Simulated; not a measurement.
# Charge state +1 of H_i (bond centre, by O) in NbPO5 (P4/nmm), part 2 of 2

How does the lattice of NbPO5 (P4/nmm) respond to H_i (bond centre, by O) at charge +1, and which states lie at the filling edge? The model is a cell of 56 host atoms with 1 H put in.

Plane-wave PAW DFT, PBEsol; relaxation and single points of a defect supercell at fixed charge in a uniform background.

So far: Starting point; Relaxing the atoms, PBEsol.

### Step 2. Relaxing the atoms, PBEsol (continued)

Level of this step: plane-wave PAW DFT, PBEsol; relaxation of all atoms of a defect supercell at fixed charge in a uniform background.

Relaxation path (22 of 40):

| step | energy less that of the first step (eV) | largest force component (eV/Å) |
| --- | --- | --- |
| 1 | 0.0000 | 83.3630 |
| 3 | -18.6512 | 7.8917 |
| 5 | -21.8292 | 3.5174 |
| 7 | -23.0111 | 2.1886 |
| 8 | -23.4126 | 1.3595 |
| 10 | -23.7593 | 0.4504 |
| 12 | -23.9035 | 0.6438 |
| 14 | -24.0500 | 0.4366 |
| 16 | -24.0894 | 0.0996 |
| 18 | -24.0935 | 0.0451 |
| 20 | -24.0979 | 0.0516 |
| 21 | -24.0999 | 0.0508 |
| 23 | -24.0622 | 0.3240 |
| 25 | -24.1152 | 0.1461 |
| 27 | -24.1227 | 0.0445 |
| 29 | -24.1298 | 0.0659 |
| 31 | -24.1384 | 0.1018 |
| 33 | -24.1415 | 0.1201 |
| 34 | -24.1428 | 0.0664 |
| 36 | -24.1439 | 0.0224 |
| 38 | -24.1441 | 0.0136 |
| 40 | -24.1442 | 0.0078 |

Relaxation steps 17, 23, 32 were tried and not accepted.

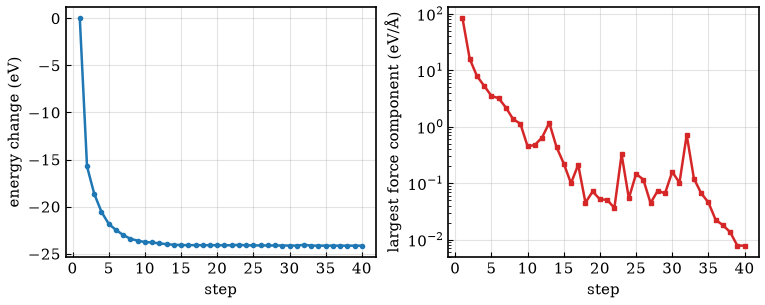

Energy and largest force along the relaxation.

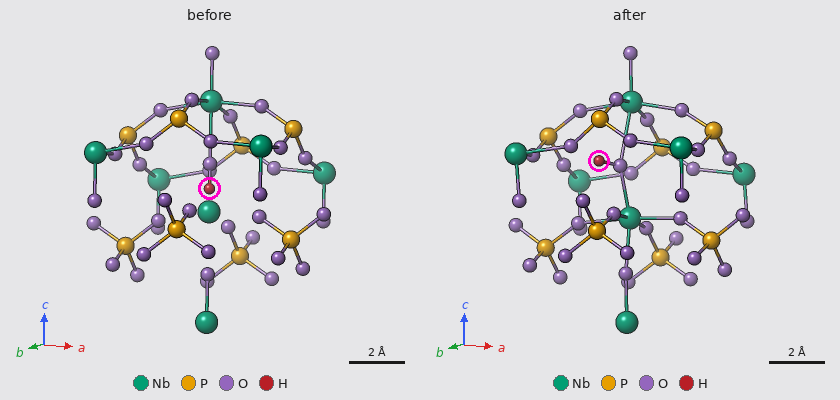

Before and after: the atoms that start within 5 Å of the centre. H57, which moves most, is ringed if it is among them.

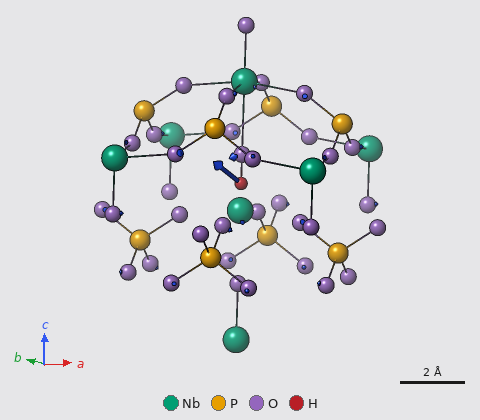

Displacements in the relaxation from the typed sites near the centre, scaled, the mean shift taken out; the longest in the cell stands for 1.68 Å.

The atoms that moved most (Å, from the sites as typed, ahead of the random displacement, the mean shift of all atoms taken out):

| atom | dx | dy | dz | length |
| --- | --- | --- | --- | --- |
| H57 | -0.734 | -1.217 | 0.900 | 1.682 |
| O41 | -0.240 | -0.347 | -0.079 | 0.429 |
| O56 | 0.065 | 0.315 | 0.003 | 0.321 |
| Nb3 | 0.025 | 0.062 | -0.194 | 0.205 |
| O11 | 0.156 | 0.045 | -0.095 | 0.188 |
| O39 | 0.175 | 0.023 | 0.066 | 0.188 |
| O54 | 0.173 | 0.051 | 0.017 | 0.181 |
| O47 | -0.034 | 0.156 | -0.079 | 0.178 |

The largest force component ends at 0.0078 eV/Å, within the tolerance of 0.01 eV/Å. The energy fell by 24.14 eV, counted from the randomly displaced start.

Neighbours of H57 at the end:

```
atom  distance (Å)
 O41         1.003
 O56         1.780
 O11         2.389
 O39         2.429
 P33         2.431
 Nb3         2.450
 O52         2.609
 O45         2.645
 O17         2.683
```

### Step 3. Single point on the relaxed structure

Defect states can disperse in a cell of this size, so the energy is taken again at a 2×2×2 shifted mesh, on the relaxed structure. This run also reports how far each state near the gap is spread.

The sampling is now a 2×2×2 shifted mesh.

Input file qp1.point/input.yaml:

```yaml
crystal:
  checkpoint: "../qp1.relax_smeared.run"
  host: checkpoint
total_charge: 1
basis:
  ecutwfc: 420
  xc_grid: 2
hamiltonian:
  xc: pbesol
kpoints:
  mp_grid: { grid: [2, 2, 2], shift: [0.5, 0.5, 0.5] }
scf:
  occupations: { method: fermi_dirac, width: 0.01 }
  max_iter: 60
output:
  forces: true
  eigenvalues: true
  charged_corrections:
    epsilon: [4.22, 4.22, 4.06]
    static_epsilon: [14.19, 14.19, 7.81]
    defect_position: [0.25, 0.25, 0.494039]
  eigenstates: { localisation: true }
  populations: true
  band_densities: [{ bands: [v1, v1] }, { bands: [c1, c1] }]
  write_density: true
  write_potential: true
  volumetric_format: npy
checkpoint:
  read: "../qp1.relax_smeared.run"
  write: "../qp1.point.run"
  compress: false
  write_wavefunctions: false
  write_every: 100000
```

Run with:

```
> dft run input.yaml --threads 4 --pin off --max-ram 7536MiB --backend cpu --events-out ev --progress --plain --runs-dir out
```

Numbers of over 12 decimals in the logs are rounded to 6 here.

The log of the run:

```text
[...]
crystal.checkpoint: the structure is that of <dir>, a `relax` run, at its step 40: its result, under pbesol at a charge of 1 e; 57 atoms read, 0 with a starting moment; crystal.structure_sha256 for this input is
[...]
Crystal: 57 atoms, lattice volume = 677.447 Å³
Basis set: ecut = 420 eV, 13311 PW (Γ), exchange–correlation on 128×128×120 points (8 copies of the dense FFT grid, shifted against one another)
Bands: 249, of which v1, the nominal top of the filled ones, is band 192 counted from 1 (191 counted from 0)
Symmetry: 1 space group operations
[...]
k-points: 4 of 8 (time reversal used)
[...]
SCF iter   9: F=-64380.548059 eV  HF=-64380.548059 eV  |F-HF|=9.44e-9  |Δ(HF+E_count)|=   1.48e-7  Δρ=3.50e-6  dr2=9.11e-8  ethr=2.60e-11  ⟨swp⟩=15.0  Hψ=7320  notcnv=0
SCF 1 converged in 9 iterations: F = -64380.548059 eV  dr2 = 9.11e-8
[...]
SCF converged after 9 iterations
Free energy (F): -64380.548059 eV
[...]
Internal energy: -64380.548059 eV  (E = F + TS)
E sigma→0 (E₀):  -64380.548059 eV
Fermi energy:    7.076249 eV
[...]
--- Forces (eV/Å), atoms counted from 1 ---
  atom   1  Nb     0.35464515     0.31620585     0.47056382
  atom   2  Nb     0.56948542    -0.04886407     0.40857630
  atom   3  Nb    -0.32699311    -0.51134716    -0.18335730
  [... 5 atoms left out ...]
  atom   9  O      0.00237534    -0.01690331     0.03081129
  [... 1 atom left out ...]
  atom  11  O     -0.03039435     0.12242585     0.03697830
  [... 1 atom left out ...]
  atom  13  O      0.29662618     0.42973158     0.03257985
  [... 3 atoms left out ...]
  atom  17  O      0.07463766    -0.00966115     0.02188952
  [... 1 atom left out ...]
  atom  19  O     -0.02016569    -0.01760889     0.01788881
  [... 11 atoms left out ...]
  atom  31  Nb    -0.25392369    -0.40203584    -0.08818414
  [... 9 atoms left out ...]
  atom  41  O      0.29867487     0.43271442     0.27070372
  [... 14 atoms left out ...]
  atom  56  O     -0.08982338    -0.06285311    -0.00702492
  atom  57  H     -0.03525368    -0.05158470    -0.05528857
  max |Σ_I F_I| component: 1.80e-4 eV/Å
[...]
F Makov-Payne    = n/a  (the rows are of the electrons' constant alone; dft place-levels tells what screens the charge)
[...]
--- Band table (eV) ---
[...]
[... further k-points left out ...]
--- Löwdin populations: 57 sites ---
  site symbol       q [e]
     0     Nb     11.4270
     1     Nb     11.4250
     2     Nb     11.3637
  [... 5 atoms left out ...]
     8      O      6.6327
  [... 1 atom left out ...]
    10      O      6.6777
  [... 1 atom left out ...]
    12      O      6.4783
  [... 3 atoms left out ...]
    16      O      6.6685
  [... 1 atom left out ...]
    18      O      6.6442
  [... 11 atoms left out ...]
    30     Nb     11.4004
  [... 9 atoms left out ...]
    40      O      6.6048
  [... 14 atoms left out ...]
    55      O      6.7117
    56      H      0.6172
  spilling = 0.010754 (of n_electrons = 384.000000)
--- Band densities, each state counted as filled ---
  window                                       electrons  max residual (eV)  cut levels
  bands: [v1, v1]                               2.000000             3.1e-9           0
  bands: [c1, c1]                               2.000000             2.6e-4           0
```

Run time: 42 s. Hardware: 4 threads of Intel Xeon Platinum 8375C at 2.90GHz (Ice Lake), shared host; peak memory 3.2 GiB; 2.6 min of CPU time.

Under PBEsol at a 2×2×2 shifted mesh the largest force component on this structure is 0.63 eV/Å, so it isn't at rest in these settings.

From eigenstates.tsv, first k-point; energies on the run's zero. The participation number counts the atoms that a state is spread over, of 57; bands count from 0.

| spin | band | energy (eV) | occupation | participation | largest share on | share |
| --- | --- | --- | --- | --- | --- | --- |
| both | 186 | 5.284 | 2.00 | 27.0 | O52 | 0.07 |
| both | 187 | 5.321 | 2.00 | 33.0 | O42 | 0.06 |
| both | 188 | 5.382 | 2.00 | 26.3 | O48 | 0.07 |
| both | 189 | 5.406 | 2.00 | 28.8 | O26 | 0.06 |
| both | 190 | 5.452 | 2.00 | 30.6 | O28 | 0.05 |
| both | 191 | 5.503 | 2.00 | 25.5 | O28 | 0.07 |
| both | 192 | 8.638 | 0.00 | 4.1 | Nb3 | 0.47 |
| both | 193 | 8.755 | 0.00 | 4.4 | Nb3 | 0.44 |
| both | 194 | 8.971 | 0.00 | 7.8 | Nb31 | 0.25 |
| both | 195 | 9.048 | 0.00 | 6.7 | Nb3 | 0.28 |
| both | 196 | 9.140 | 0.00 | 6.7 | Nb30 | 0.28 |

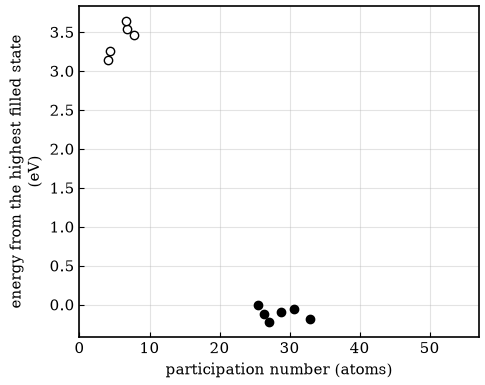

States next to the filling edge at the first k-point: energy against spread. Filled marks are occupied, open marks empty.

Under PBEsol at the first k-point of a 2×2×2 shifted mesh, the highest filled state is spread over 25 of 57 atoms, and the lowest empty one, 3.13 eV above it, is spread over 4 of 57 atoms.

Valence electrons by atom (Löwdin), nearest atoms first, with the excess over far atoms of the same element, which can also hold differences between inequivalent host sites (the log counts sites from 0):

```
atom  distance from the centre (Å)  electrons  excess
 O41                          0.94      6.605  -0.020
 Nb3                          1.05     11.364  -0.062
 H57                          1.68      0.617       -
 O19                          2.27      6.644   0.020
  O9                          2.28      6.633   0.008
 O11                          2.28      6.678   0.053
 O17                          2.28      6.669   0.044
 O13                          3.12      6.478  -0.146
```

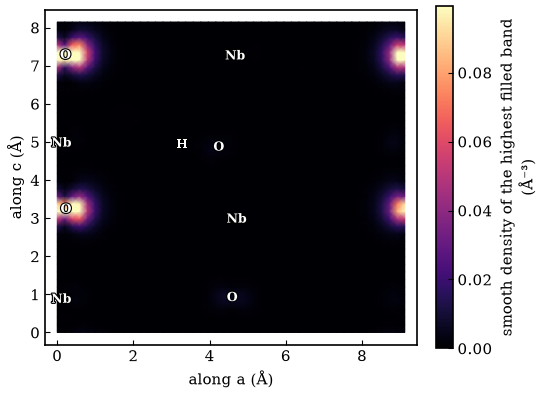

Smooth density of the highest filled band in the ac plane at fractional y = 0.250, through the centre, with atoms of Nb and O and H within 0.45 Å of it.

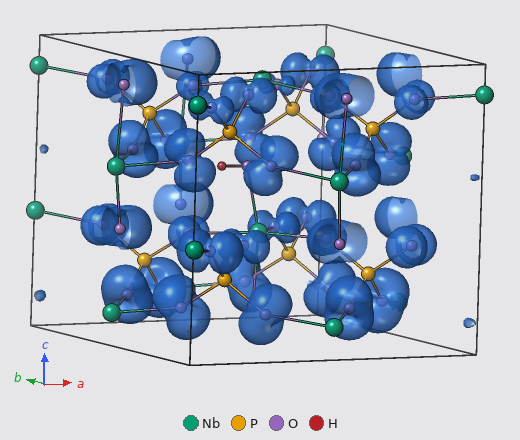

Surface of smooth density of the highest filled band = 0.0094 Å⁻³, which holds about 70 % of the integral of its size. Bonds to atoms that aren't drawn are left out.

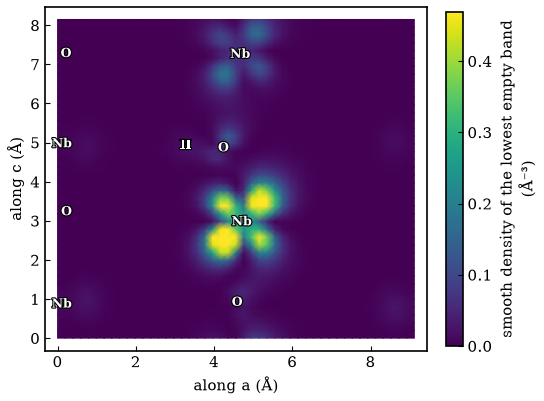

Smooth density of the lowest empty band in the ac plane at fractional y = 0.250, through the centre, with atoms of Nb and O and H within 0.45 Å of it.

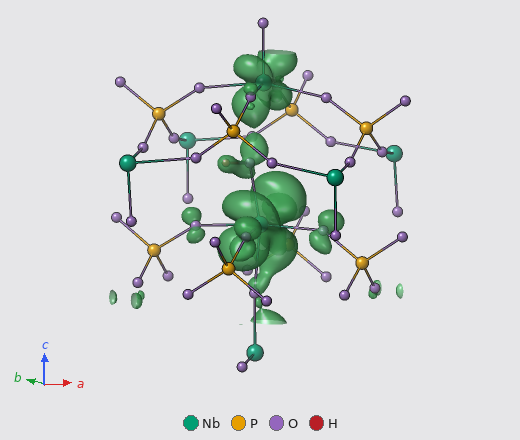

Surface of smooth density of the lowest empty band = 0.025 Å⁻³, which holds about 70 % of the integral of its size. Atoms within 5.5 Å of the centre are drawn.

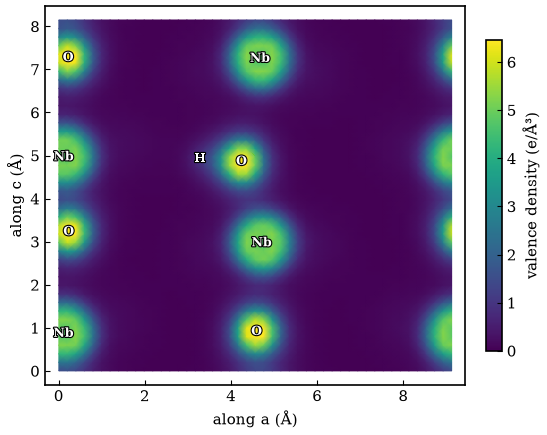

Valence density in the ac plane at fractional y = 0.250, through the centre, with atoms of Nb and O and H within 0.45 Å of it. It is the smooth field of the valence electrons, not physical close to the nuclei.

### Step 4. Results

```
charge                                                                 : +1
total moment                                                           : none, the run has no spin polarisation
energy gained in the first finished relaxation of this state as set up : 24.14 eV, from the start as set up
largest displacement from the places given at the start                : 1.68 Å
neighbours of H57                                                      : O 1.00, O 1.78, O 2.39, O 2.43, P 2.43, Nb 2.45 Å
highest filled state at the first k-point                              : spread over 25 of 57 atoms
lowest empty state at the first k-point                                : 3.13 eV above it, spread over 4 of 57 atoms
```

At charge +1 the cell relaxes by 24.14 eV from its start (a figure that depends in part on that start) in its first finished relaxation; after the last one (PBEsol) atoms stand up to 1.68 Å from the places given at the start; at the first k-point the highest filled state is spread over 25 of 57 atoms and the lowest empty one lies 3.13 eV above it. The energy fell by 24.144 eV from the randomly displaced start; against the sites as typed, H57 ends farthest off, by 1.68 Å, once the mean shift is taken out. H57 ends 1.68 Å from where it was put, so the defect's name tells the start alone. Atoms in the farther half of the cell moved by 0.11 Å (median): the host may distort by itself, the coarse k-points may move its atoms, or the cell is too small for the defect's strain, so these moves and energies may not be those of an isolated defect. Limits: the images are only 8.1 Å apart; PBEsol makes the gap too small and tends to spread out bound carriers; force components of up to 0.63 eV/Å remain in a run at the final settings.

[Logs are printed without paths, hosts, clocks, repeated set-up lines and the standing remarks that a program may print on its own settings, such as how far it seeks lower states.]

[Hosts, paths, dates, database ids (printed as entryN), source tags and the programs' standing remarks are cut or masked in the printed files.]

[A defect's name tells the site on which it was built; relaxed atoms can leave that site.]

[For some hosts the program warned that the k-mesh of the response run may be too coarse for force constants and the static dielectric constant; such warnings are not shown here.]
